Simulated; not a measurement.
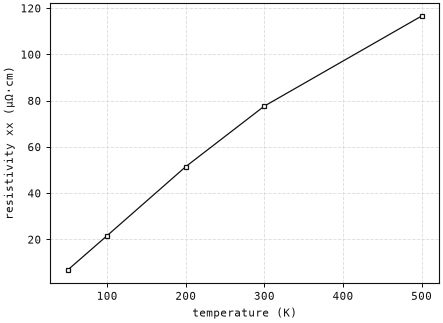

Plotted: resistivity xx against temperature for HfTeS, space group P3m1 (No. 156).

Cell as given: a = 3.731 Å, b = 3.731 Å, c = 6.392 Å, α = 90.00°, β = 90.00°, γ = 120.00°; 3 atoms.

Method: plane-wave density functional theory, PAW datasets, Methfessel-Paxton smearing 0.2 eV: resistivity and Hall coefficient from the Boltzmann equation with scattering by harmonic phonons alone, displaced supercell. Level: PBEsol, no spin polarisation.

PAW set soft_2; wave cutoff 420 eV; k mesh 10×10×6; supercell (2, 2, 2); fine mesh 20×20×12.

Question: How does the resistivity xx vary with temperature?

Answer: It rises from 7 μΩ·cm at temperature 50 K to 117 μΩ·cm at 500 K.

Question: What does the calculation give for the transport lambda xx?

Answer: 0.473.

Note: no spin-orbit coupling, which matters for these elements; not converged in the fine mesh; small supercell, couplings not converged in it.

The computed values:

```csv
temperature (K),resistivity xx (μΩ·cm)
50,7
100,22
200,51
300,78
500,117
```

Timing: a run of the PBEsol phonon calculation behind this took 8 min of wall time on 8 threads of Arm Neoverse V1, with a peak memory of 6.8 GiB. Command: `dft run input.yaml --threads 8 --pin off --max-ram 15360MiB --backend cpu --events-out ev --progress --plain --runs-dir out`. The host was shared with other jobs. The program was a development build.
